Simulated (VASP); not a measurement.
# Gap of Cu2O (Cuprite), level by level

Which functional reproduces the measured band gap of Cu2O (Cuprite), and what does it cost? The levels: LDA, PBEsol, PBE, r2SCAN, TB-mBJ, BLYP, AM05, HSE06, r2SCAN-EpsX and r2SCAN0. The start is a cell from a database of measured crystal structures.

Program: VASP 6.6.1. Level of theory: LDA; plane waves and PAW (Cu, O), in the first sound run; inputs show where later runs differ. Results are calculated unless marked as measured.

**Measured values to reproduce.**

“Importance of surface oxygen vacancies for ultrafast hot carrier relaxation and transport in Cu2O” (2021, arxiv:2103.03167) quotes from earlier work for Cu2O, cuprite (literature value for bulk): band gap (direct band gap, experimental column) 2.17 eV.

Most raw output is cut from this account.

The database entry behind the starting cell differs from later determinations by our own check (0.1 to 0.3 % short, probably kX units), so it need not match the best structure at ambient conditions.

**1. Starting point**

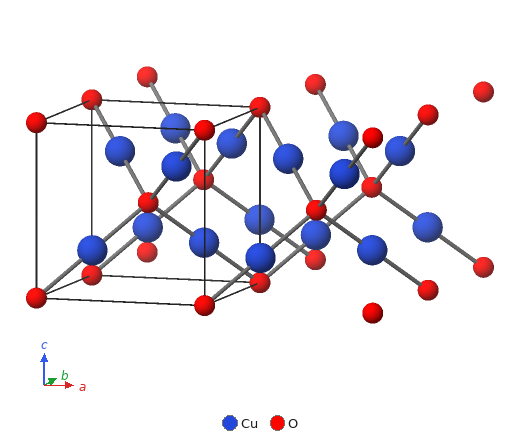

The starting structure, seen slightly off an axis (copper blue, oxygen red). 2×2×1 cells are drawn. Bonds to atoms that aren't drawn are left out. Some periodic images of atoms are drawn too.

**2. Bands with LDA**

The mesh alone shows little of the dispersion and can miss band extrema, so KPOINTS_OPT adds a path through the symmetry points after the self-consistent cycle. LDA, the lowest rung, knows the local density alone.

INCAR

```
SYSTEM = Cu2O
PREC = Accurate
ENCUT = 520
EDIFF = 1E-06
NELM = 100
ISMEAR = 0
SIGMA = 0.02
LREAL = .FALSE.
ALGO = Normal
GGA = CA
NBANDS = 44
LASPH = .TRUE.
LORBIT = 11
LWAVE = .FALSE.
LCHARG = .FALSE.
KPAR = 2
NCORE = 4
```

POSCAR

```
Cu2O
1.0
    4.2600000000      0.0000000000      0.0000000000
    0.0000000000      4.2600000000      0.0000000000
    0.0000000000      0.0000000000      4.2600000000
Cu O
4 2
Direct
    0.2500000000      0.2500000000      0.2500000000
    0.2500000000      0.7500000000      0.7500000000
    0.7500000000      0.7500000000      0.2500000000
    0.7500000000      0.2500000000      0.7500000000
    0.0000000000      0.0000000000      0.0000000000
    0.5000000000      0.5000000000      0.5000000000
```

KPOINTS

```
Automatic mesh
0
Gamma
3 3 3
0 0 0
```

KPOINTS_OPT

```
Line mode
16
Line-mode
Reciprocal
  0.00000000   0.00000000   0.00000000 GAMMA
  0.00000000   0.50000000   0.00000000 X

  0.00000000   0.50000000   0.00000000 X
  0.50000000   0.50000000   0.00000000 M

  0.50000000   0.50000000   0.00000000 M
  0.00000000   0.00000000   0.00000000 GAMMA

  0.00000000   0.00000000   0.00000000 GAMMA
  0.50000000   0.50000000   0.50000000 R

  0.50000000   0.50000000   0.50000000 R
  0.00000000   0.50000000   0.00000000 X

  0.50000000   0.50000000   0.00000000 M
  0.50000000   0.50000000   0.50000000 R
```

The projector-augmented-wave data sets are Cu and O (PBE family, release 64).

Command:

```sh
> mpirun -np 8 vasp_std
```

Run time: 38 s. Hardware: 8 MPI ranks of Intel Xeon Platinum 8488C (Sapphire Rapids), shared host; peak memory 1 GiB; 3.9 min of CPU time.

The PAW data sets were made with PBE, though LDA sets exist; this is a small mismatch. At this level the cell is under a tension of 6.8 GPa, so at these settings it is away from equilibrium.

This step gave:

```yaml
scf_cycles: 14
electrons: 56
bands: 44
irreducible_k_points: 4
symmetry_operations: 48
free_energy_toten: -32.59 eV
fermi_energy: 4.481 eV
pressure: -6.791 GPa
metallic: no
least_gap_on_mesh_and_path: 0.5454 eV
least_direct_gap_on_mesh_and_path: 0.5456 eV
valence_top_at_k: 0, 0, 0
conduction_bottom_at_k: 0, 0, 0
least_direct_gap_at_k: 0, 0, 0
```

The electronic bands at the labelled points (eV, zero at the valence-band top; v1 is the highest filled band, c1 the lowest empty one):

```csv
point,v4,v3,v2,v1,c1,c2,c3,c4
Γ,-1.57,0.00,0.00,0.00,0.55,1.22,1.22,7.89
X,-1.18,-1.18,-0.41,-0.41,2.27,2.27,4.21,4.21
M,-1.20,-1.20,-0.67,-0.67,1.91,1.91,3.85,3.85
Γ,-1.57,0.00,0.00,0.00,0.55,1.22,1.22,7.89
R,-1.02,-0.57,-0.57,-0.57,2.44,2.44,2.44,4.86
X,-1.18,-1.18,-0.41,-0.41,2.27,2.27,4.21,4.21
jump to M,-1.20,-1.20,-0.67,-0.67,1.91,1.91,3.85,3.85
R,-1.02,-0.57,-0.57,-0.57,2.44,2.44,2.44,4.86
```

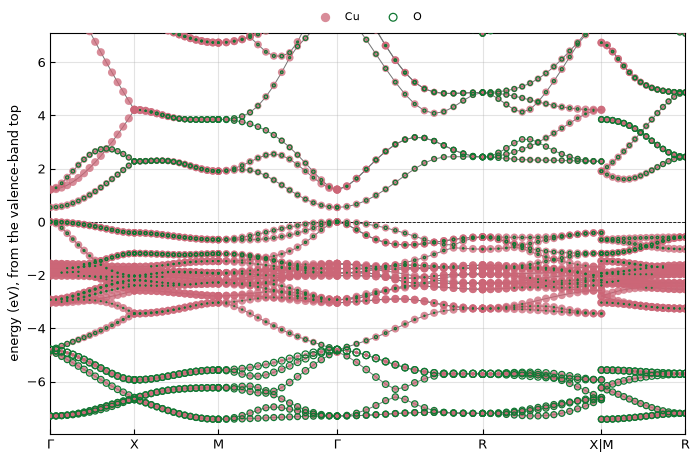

Electronic bands along the path; dots are coloured as in the legend, and their area grows with the weight.

The gap is 0.55 eV, direct at Γ. The direct gap lies -1.62 eV from the measured 2.17 eV.

**3. Bands with PBEsol**

This step: PBEsol; plane waves and PAW (Cu, O) (VASP 6.6.1).

PBEsol restores the gradient expansion of exchange and is tuned for the cells of solids.

Edit INCAR of step 2 so:

```diff
@@ -9,3 +9,3 @@
 ALGO = Normal
-GGA = CA
+GGA = PS
 NBANDS = 44
```

POSCAR is that of step 2.

KPOINTS is that of step 2.

KPOINTS_OPT is that of step 2.

Command:

```sh
> mpirun -np 8 vasp_std
```

It took 43 s on 8 MPI ranks; peak memory 1.1 GiB; 4.4 min of CPU time.

The PAW data sets were made with PBE, which is usual practice but a small mismatch for other functionals. At this level the cell is under a tension of 2.1 GPa, so at these settings it is away from equilibrium.

Numbers from this step:

```
free energy (TOTEN)               : -29.92 eV
Fermi energy                      : 4.805 eV
pressure                          : -2.065 GPa
least gap on mesh and path        : 0.5040 eV
least direct gap on mesh and path : 0.5042 eV
```

Electronic bands along the path, in eV, zero at the valence-band top; v1 is the highest filled band, c1 the lowest empty one:

```csv
point,v4,v3,v2,v1,c1,c2,c3,c4
Γ,-1.57,0.00,0.00,0.00,0.50,1.17,1.17,7.90
X,-1.19,-1.19,-0.40,-0.40,2.24,2.24,4.17,4.17
M,-1.21,-1.21,-0.66,-0.66,1.86,1.86,3.83,3.83
Γ,-1.57,0.00,0.00,0.00,0.50,1.17,1.17,7.90
R,-1.01,-0.57,-0.57,-0.57,2.40,2.40,2.40,4.86
X,-1.19,-1.19,-0.40,-0.40,2.24,2.24,4.17,4.17
jump to M,-1.21,-1.21,-0.66,-0.66,1.86,1.86,3.83,3.83
R,-1.01,-0.57,-0.57,-0.57,2.40,2.40,2.40,4.86
```

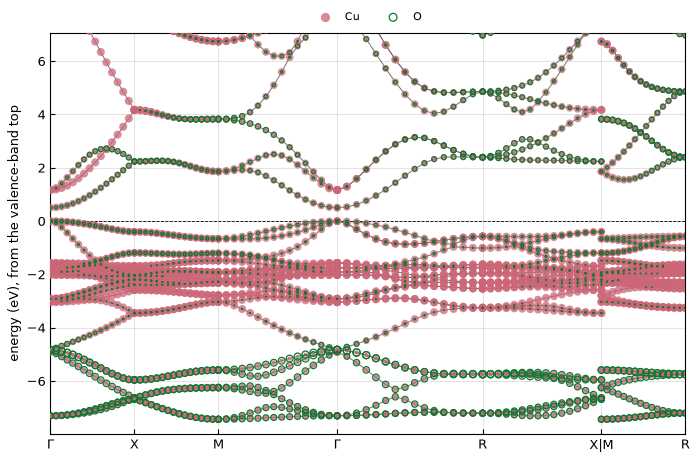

Electronic bands along the path; dots are coloured as in the legend, and their area grows with the weight.

The gap is 0.50 eV, direct at Γ. Against LDA that is -0.04 eV; the cost is about the same. The direct gap lies -1.67 eV from the measured 2.17 eV.

**4. Bands with PBE**

This step: PBE; plane waves and PAW (Cu, O) (VASP 6.6.1).

PBE, the usual starting point, adds the gradient of the density.

Edit INCAR of step 3 so:

```diff
@@ -9,3 +9,3 @@
 ALGO = Normal
-GGA = PS
+GGA = PE
 NBANDS = 44
```

POSCAR is that of step 3.

KPOINTS is that of step 3.

KPOINTS_OPT is that of step 3.

Command:

```sh
> mpirun -np 8 vasp_std
```

Wall time 40 s (8 MPI ranks); peak memory 1.1 GiB; 4.2 min of CPU time.

At this level the cell is under a pressure of 4.4 GPa, so at these settings it is away from equilibrium.

The electronic bands at the labelled points (eV, zero at the valence-band top; v1 is the highest filled band, c1 the lowest empty one):

```csv
point,v4,v3,v2,v1,c1,c2,c3,c4
Γ,-1.58,0.00,0.00,0.00,0.54,1.24,1.24,7.95
X,-1.20,-1.20,-0.39,-0.39,2.27,2.27,4.23,4.23
M,-1.21,-1.21,-0.66,-0.66,1.92,1.92,3.86,3.86
Γ,-1.58,0.00,0.00,0.00,0.54,1.24,1.24,7.95
R,-0.99,-0.57,-0.57,-0.57,2.46,2.46,2.46,4.89
X,-1.20,-1.20,-0.39,-0.39,2.27,2.27,4.23,4.23
jump to M,-1.21,-1.21,-0.66,-0.66,1.92,1.92,3.86,3.86
R,-0.99,-0.57,-0.57,-0.57,2.46,2.46,2.46,4.89
```

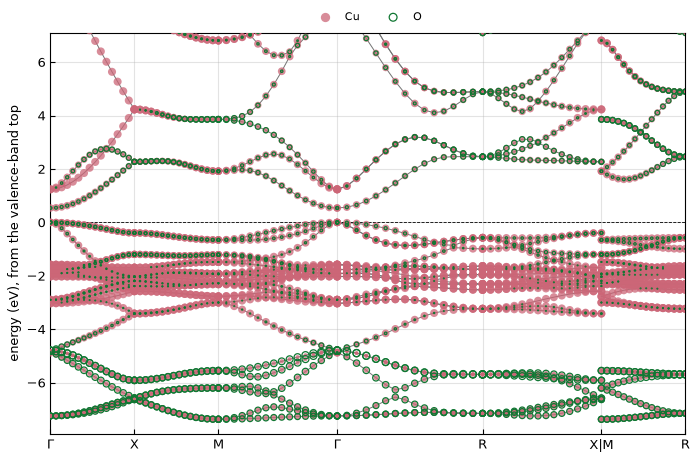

Electronic bands along the path; dots are coloured as in the legend, and their area grows with the weight.

The gap is 0.54 eV, direct at Γ. Against LDA that is -0.01 eV; the cost is about the same. The direct gap lies -1.63 eV from the measured 2.17 eV.

**5. Bands with r2SCAN**

This step: r2SCAN; plane waves and PAW (Cu, O) (VASP 6.6.1).

r2SCAN adds the kinetic-energy density, costs more than a GGA and is run with LASPH.

Edit INCAR of step 4 so:

```diff
@@ -9,5 +9,5 @@
 ALGO = Normal
-GGA = PE
+METAGGA = R2SCAN
+LASPH = .TRUE.
 NBANDS = 44
-LASPH = .TRUE.
 LORBIT = 11
```

POSCAR is that of step 4.

KPOINTS is that of step 4.

KPOINTS_OPT is that of step 4.

Command:

```sh
> mpirun -np 8 vasp_std
```

Wall time 1.9 min (8 MPI ranks); peak memory 1.1 GiB; 12 min of CPU time.

The electronic bands at the labelled points (eV, zero at the valence-band top; v1 is the highest filled band, c1 the lowest empty one):

```csv
point,v4,v3,v2,v1,c1,c2,c3,c4
Γ,-1.66,0.00,0.00,0.00,0.77,1.50,1.50,8.46
X,-1.28,-1.28,-0.38,-0.38,2.53,2.53,4.53,4.53
M,-1.29,-1.29,-0.66,-0.66,2.20,2.20,4.16,4.16
Γ,-1.66,0.00,0.00,0.00,0.77,1.50,1.50,8.46
R,-0.93,-0.60,-0.60,-0.60,2.74,2.74,2.74,5.26
X,-1.28,-1.28,-0.38,-0.38,2.53,2.53,4.53,4.53
jump to M,-1.29,-1.29,-0.66,-0.66,2.20,2.20,4.16,4.16
R,-0.93,-0.60,-0.60,-0.60,2.74,2.74,2.74,5.26
```

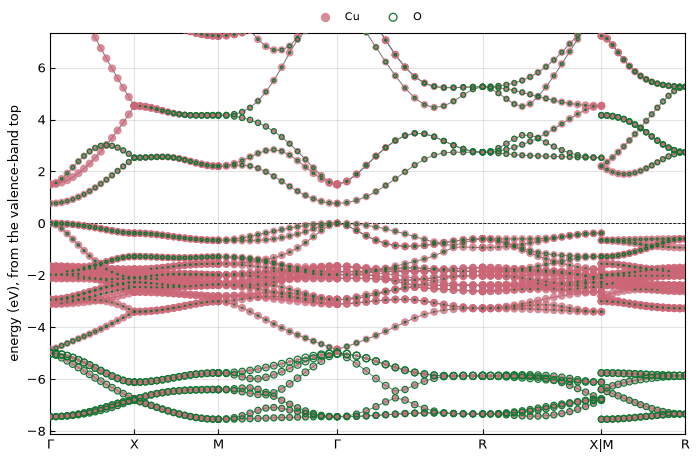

Electronic bands along the path; dots are coloured as in the legend, and their area grows with the weight.

The gap is 0.77 eV, direct at Γ. Against LDA that is +0.22 eV; this run took 2.9 times the core time. The direct gap lies -1.40 eV from the measured 2.17 eV.

**6. Bands with TB-mBJ**

This step: TB-mBJ; plane waves and PAW (Cu, O) (VASP 6.6.1).

TB-mBJ is a local potential fitted to gaps: it costs far less than a hybrid but gives no energy.

Edit INCAR of step 5 so:

```diff
@@ -4,3 +4,3 @@
 EDIFF = 1E-06
-NELM = 100
+NELM = 150
 ISMEAR = 0
@@ -9,3 +9,3 @@
 ALGO = Normal
-METAGGA = R2SCAN
+METAGGA = MBJ
 LASPH = .TRUE.
```

POSCAR is that of step 5.

KPOINTS is that of step 5.

KPOINTS_OPT is that of step 5.

Command:

```sh
> mpirun -np 8 vasp_std
```

Wall time 86 s (8 MPI ranks); peak memory 1.1 GiB.

This functional is a potential without an energy, so its energies, forces and stress mean nothing and are not read.

Electronic bands along the path, in eV, zero at the valence-band top; v1 is the highest filled band, c1 the lowest empty one:

```csv
point,v4,v3,v2,v1,c1,c2,c3,c4
Γ,-1.66,0.00,0.00,0.00,0.80,1.82,1.82,8.64
X,-1.47,-1.47,-0.31,-0.31,2.47,2.47,4.74,4.74
M,-1.48,-1.48,-0.59,-0.59,2.36,2.36,4.13,4.13
Γ,-1.66,0.00,0.00,0.00,0.80,1.82,1.82,8.64
R,-0.80,-0.56,-0.56,-0.56,2.89,2.89,2.89,5.30
X,-1.47,-1.47,-0.31,-0.31,2.47,2.47,4.74,4.74
jump to M,-1.48,-1.48,-0.59,-0.59,2.36,2.36,4.13,4.13
R,-0.80,-0.56,-0.56,-0.56,2.89,2.89,2.89,5.30
```

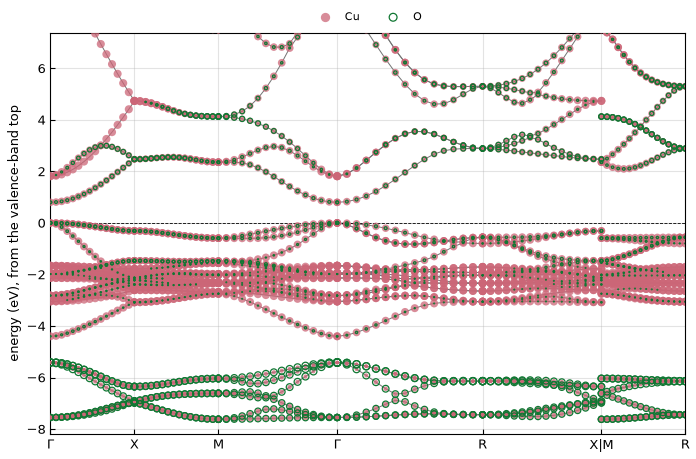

Electronic bands along the path; dots are coloured as in the legend, and their area grows with the weight.

The gap is 0.80 eV, direct at Γ. Against LDA that is +0.25 eV; this run took 2.3 times the core time. The direct gap lies -1.37 eV from the measured 2.17 eV.

**7. Bands with BLYP**

This step: BLYP; plane waves and PAW (Cu, O) (VASP 6.6.1).

BLYP comes from molecular chemistry and underbinds dense solids.

INCAR

```
SYSTEM = Cu2O
PREC = Accurate
ENCUT = 520
EDIFF = 1E-06
NELM = 100
ISMEAR = 0
SIGMA = 0.02
LREAL = .FALSE.
ALGO = Normal
GGA = B5
ALDAX = 1
AGGAX = 1
AGGAC = 1
ALDAC = 0
NBANDS = 44
LASPH = .TRUE.
LORBIT = 11
LWAVE = .FALSE.
LCHARG = .FALSE.
KPAR = 2
NCORE = 4
```

POSCAR is that of step 6.

KPOINTS is that of step 6.

KPOINTS_OPT is that of step 6.

Command:

```sh
> mpirun -np 8 vasp_std
```

Wall time 50 s (8 MPI ranks); peak memory 1.1 GiB.

At this level the cell is under a pressure of 10.1 GPa, so at these settings it is away from equilibrium.

Electronic bands along the path, in eV, zero at the valence-band top; v1 is the highest filled band, c1 the lowest empty one:

```csv
point,v4,v3,v2,v1,c1,c2,c3,c4
Γ,-1.59,0.00,0.00,0.00,0.67,1.45,1.45,8.00
X,-1.19,-1.19,-0.39,-0.39,2.40,2.40,4.41,4.41
M,-1.21,-1.21,-0.65,-0.65,2.10,2.10,3.99,3.99
Γ,-1.59,0.00,0.00,0.00,0.67,1.45,1.45,8.00
R,-0.96,-0.58,-0.58,-0.58,2.66,2.66,2.66,4.97
X,-1.19,-1.19,-0.39,-0.39,2.40,2.40,4.41,4.41
jump to M,-1.21,-1.21,-0.65,-0.65,2.10,2.10,3.99,3.99
R,-0.96,-0.58,-0.58,-0.58,2.66,2.66,2.66,4.97
```

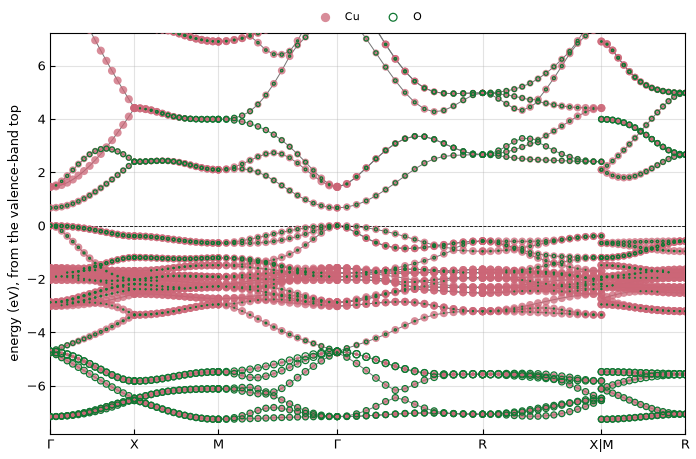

Electronic bands along the path; dots are coloured as in the legend, and their area grows with the weight.

The gap is 0.67 eV, direct at Γ. Against LDA that is +0.12 eV; this run took 1.3 times the core time. The direct gap lies -1.50 eV from the measured 2.17 eV.

**8. Bands with AM05**

This step: AM05; plane waves and PAW (Cu, O) (VASP 6.6.1).

AM05 is built from the electron gas and the surface model, and does well on lattice constants.

Edit INCAR of step 7 so:

```diff
@@ -9,7 +9,3 @@
 ALGO = Normal
-GGA = B5
-ALDAX = 1
-AGGAX = 1
-AGGAC = 1
-ALDAC = 0
+GGA = AM
 NBANDS = 44
```

POSCAR is that of step 7.

KPOINTS is that of step 7.

KPOINTS_OPT is that of step 7.

Command:

```sh
> mpirun -np 8 vasp_std
```

Wall time 44 s (8 MPI ranks); peak memory 1.1 GiB.

The electronic bands at the labelled points (eV, zero at the valence-band top; v1 is the highest filled band, c1 the lowest empty one):

```csv
point,v4,v3,v2,v1,c1,c2,c3,c4
Γ,-1.58,0.00,0.00,0.00,0.51,1.19,1.19,7.93
X,-1.19,-1.19,-0.40,-0.40,2.25,2.25,4.20,4.20
M,-1.20,-1.20,-0.66,-0.66,1.88,1.88,3.83,3.83
Γ,-1.58,0.00,0.00,0.00,0.51,1.19,1.19,7.93
R,-1.02,-0.57,-0.57,-0.57,2.42,2.42,2.42,4.87
X,-1.19,-1.19,-0.40,-0.40,2.25,2.25,4.20,4.20
jump to M,-1.20,-1.20,-0.66,-0.66,1.88,1.88,3.83,3.83
R,-1.02,-0.57,-0.57,-0.57,2.42,2.42,2.42,4.87
```

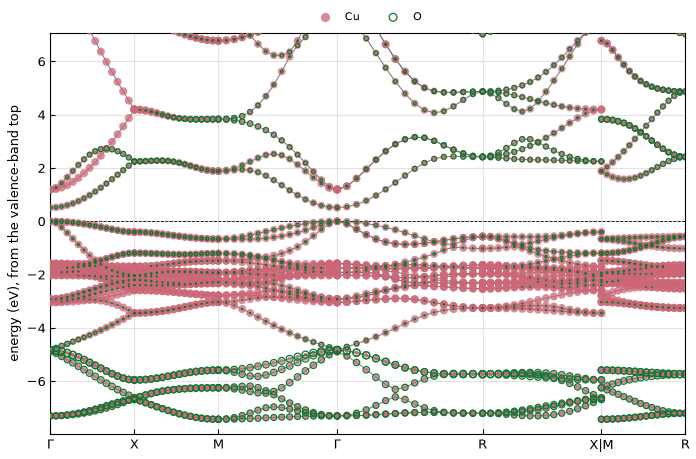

Electronic bands along the path; dots are coloured as in the legend, and their area grows with the weight.

The gap is 0.51 eV, direct at Γ. Against LDA that is -0.03 eV; the cost is about the same. The direct gap lies -1.66 eV from the measured 2.17 eV.

**9. Starting orbitals for the hybrid**

This step: PBE; plane waves and PAW (Cu, O) (VASP 6.6.1).

A hybrid converges badly from random orbitals, so a cheap semilocal run writes a WAVECAR on the same mesh first.

INCAR

```
SYSTEM = Cu2O
PREC = Accurate
ENCUT = 520
EDIFF = 1E-05
NELM = 100
ISMEAR = 0
SIGMA = 0.02
LREAL = .FALSE.
ALGO = Normal
GGA = PE
NBANDS = 34
LASPH = .TRUE.
LORBIT = 11
LWAVE = .TRUE.
LCHARG = .FALSE.
KPAR = 2
NCORE = 4
```

POSCAR is that of step 8.

KPOINTS is that of step 8.

Command:

```sh
> mpirun -np 8 vasp_std
```

Elapsed: 6.6 s, on 8 MPI ranks; peak memory 0.99 GiB; 34 s of CPU time.

The gap is read on the k-mesh alone, so it is an upper bound where the band edges lie off the mesh.

A gap read on the k-mesh alone can miss the band edges.

This step gave:

* bands: 34
* free energy (TOTEN): -27.22 eV
* Fermi energy: 4.891 eV
* pressure: 4.400 GPa
* gap on the k-mesh: 0.5391 eV
* least direct gap on the k-mesh: 0.5391 eV

**10. Bands with HSE06**

This step: HSE06; plane waves and PAW (Cu, O) (VASP 6.6.1).

HSE06 mixes in a quarter of exact exchange at short range, at far higher cost; in semiconductors this cures much of the gap error, while metals seldom gain.

INCAR

```
SYSTEM = Cu2O
PREC = Accurate
ENCUT = 520
EDIFF = 1E-06
NELM = 100
ISMEAR = 0
SIGMA = 0.02
LREAL = .FALSE.
ALGO = Normal
LHFCALC = .TRUE.
AEXX = 0.25
GGA = PE
HFSCREEN = 0.2
LASPH = .TRUE.
NBANDS = 34
PRECFOCK = Fast
LORBIT = 11
LWAVE = .FALSE.
LCHARG = .FALSE.
KPAR = 2
```

POSCAR is that of step 9.

KPOINTS is that of step 9.

Edit KPOINTS_OPT of step 8 so:

```diff
@@ -1,3 +1,3 @@
 Line mode
-16
+6
 Line-mode
```

The run starts from files that an earlier step left in the folder.

Command:

```sh
> mpirun -np 8 vasp_std
```

The job ended after 13 min (8 MPI ranks; peak memory 2 GiB).

The k-mesh is coarse for exact exchange; levels may shift by about 0.1 eV on a finer one.

The electronic bands at the labelled points (eV, zero at the valence-band top; v1 is the highest filled band, c1 the lowest empty one):

```csv
point,v4,v3,v2,v1,c1,c2,c3,c4
Γ,-2.26,0.00,0.00,0.00,2.05,2.54,2.54,10.12
X,-1.72,-1.72,-0.32,-0.32,3.86,3.86,5.68,5.68
M,-1.75,-1.75,-0.69,-0.69,3.40,3.40,5.54,5.54
Γ,-2.26,0.00,0.00,0.00,2.05,2.54,2.54,10.12
R,-0.90,-0.76,-0.76,-0.76,3.86,3.86,3.86,6.83
X,-1.72,-1.72,-0.32,-0.32,3.86,3.86,5.68,5.68
jump to M,-1.75,-1.75,-0.69,-0.69,3.40,3.40,5.54,5.54
R,-0.90,-0.76,-0.76,-0.76,3.86,3.86,3.86,6.83
```

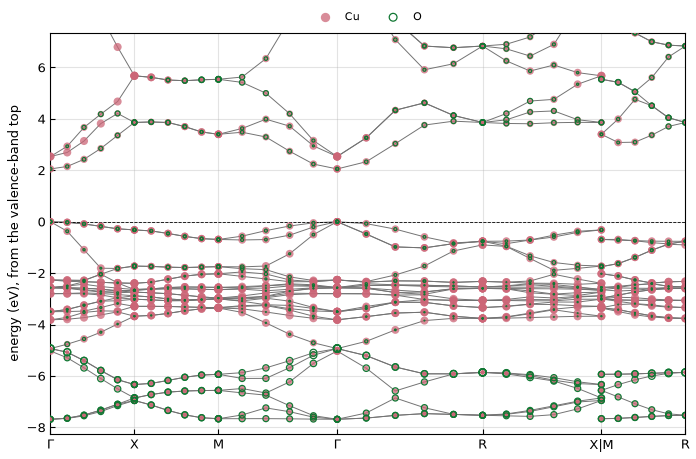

Electronic bands along the path; dots are coloured as in the legend, and their area grows with the weight.

The gap is 2.05 eV, direct at Γ. Against LDA that is +1.51 eV; this run took 20 times the core time, on fewer points of the path. The direct gap lies -0.12 eV from the measured 2.17 eV.

[end of part 1 of 2]

[Lines on the potential files, build, host, timing and source positions are cut from VASP's logs without a mark.]

[Logs are printed without paths, hosts, clocks, repeated set-up lines and the standing remarks that a program may print on its own settings, such as how far it seeks lower states.]

[Hosts, paths, dates, database ids (printed as entryN), source tags and the programs' standing remarks are cut or masked in the printed files.]

[A measured line is paired with the nearest computed mode of its activity, which favours agreement.]

[In band tables of VASP the shares of atoms and orbitals are scaled to a sum of 1 inside the atoms' spheres.]
